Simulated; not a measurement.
# HgSi₂H₆: single-point calculation

The run: single-point calculation of HgSi₂H₆ (Hg(SiH3)2). Method and program: RKS PBE0-D4/def2-SVP.

The geometry comes from this level: r2SCAN-D4/def2-SVP.

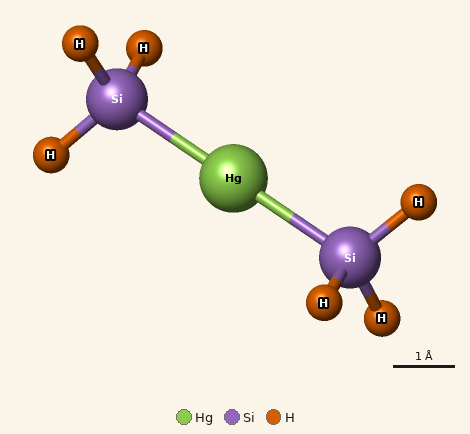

The structure as given in the input (ball-and-stick view, seen at a tilt). Sticks mark near contacts.

### Input
```yaml
crystal:
  periodic: [false, false, false]
  atoms:
    - {symbol: Hg, position_ang: [0.000720, 0.000047, -0.000008]}
    - {symbol: Si, position_ang: [-0.000461, -0.018869, 2.509587]}
    - {symbol: H, position_ang: [0.909871, -1.082664, 3.041347]}
    - {symbol: H, position_ang: [-1.374220, -0.282000, 3.045065]}
    - {symbol: H, position_ang: [0.461181, 1.295689, 3.059105]}
    - {symbol: Si, position_ang: [0.000953, 0.018960, -2.509564]}
    - {symbol: H, position_ang: [1.346410, 0.399287, -3.046416]}
    - {symbol: H, position_ang: [-0.998136, 1.000185, -3.040777]}
    - {symbol: H, position_ang: [-0.346328, -1.330635, -3.058339]}
basis:
  gaussian: {orbitals: def2-SVP, initial_orbitals: start.molden}
hamiltonian: {xc: pbe0, dispersion: d4}
output: {orbitals: {seedname: orbitals}}
```

Launched with:
```bash
dft run in.yaml --threads 4 --pin off --events-out ev --progress --plain --max-ram 3916MiB
```

### The program's output
```
Functional definition: PBE0
  name "PBE0"
  cite "Adamo & Barone, J. Chem. Phys. 110, 6158 (1999) doi:10.1063/1.478522"
  cite "Perdew, Burke & Ernzerhof, Phys. Rev. Lett. 77, 3865 (1996) doi:10.1103/PhysRevLett.77.3865"
  parent pbe
  parameter a = 0.25
  parameter kappa = 0.804
  parameter beta = 0.06672455060314922
  exchange = (1 - a)*pbe_x(kappa = kappa, mu = beta*pi^2/3) + a*exact_x
  correlation = pbe_c(beta = beta)
970 factors; integrals over basis functions are off by at most 1.2e-3 eV
mean field evaluation 1: about -20017.1646 eV, gradient 4.6e0 eV
mean field evaluation 2: about -20017.2028 eV, gradient 4.0e-2 eV
mean field evaluation 4: about -20017.2796 eV, gradient 4.1e-4 eV
mean field evaluation 8: about -20015.7123 eV, gradient 2.1e1 eV
mean field evaluation 16: about -20017.2796 eV, gradient 1.5e-2 eV
mean field -20017.27955979 eV, -735.6214556227 hartree, gradient 1.2e-5 eV, S^2 0.000000; 1 other end points of the search recorded, 0 dependent functions left out
reference -20017.27959138 eV, -735.6214567838 hartree; 27, 27 occupied and 71, 71 virtual orbitals, 970 factors
Total energy: -20017.43706920 eV, -735.6272439870 hartree
```

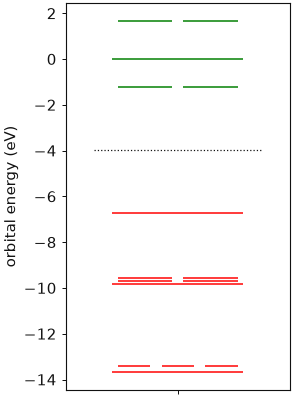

Orbital energies near the frontier; the dotted line parts filled from empty levels, and levels within 0.02 eV of each other stand side by side. Highest filled −6.72 eV, lowest empty −1.21 eV, 5.51 eV apart.

### Key numbers

| quantity | value |
| --- | --- |
| outcome | converged |
| total energy | −20017.4371 eV |
| mean-field energy | −20017.2796 eV |
| dispersion energy | −0.1575 eV |
| SCF solution under orbital rotations | stable |
| HOMO | −6.72 eV |
| LUMO | −1.21 eV |
| hardware | 4 threads of Arm Neoverse V1, 95 GiB of memory available, shared host |
| wall time | 1.6 s (CPU time 5.7 s) |
| peak memory | 0.17 GiB |
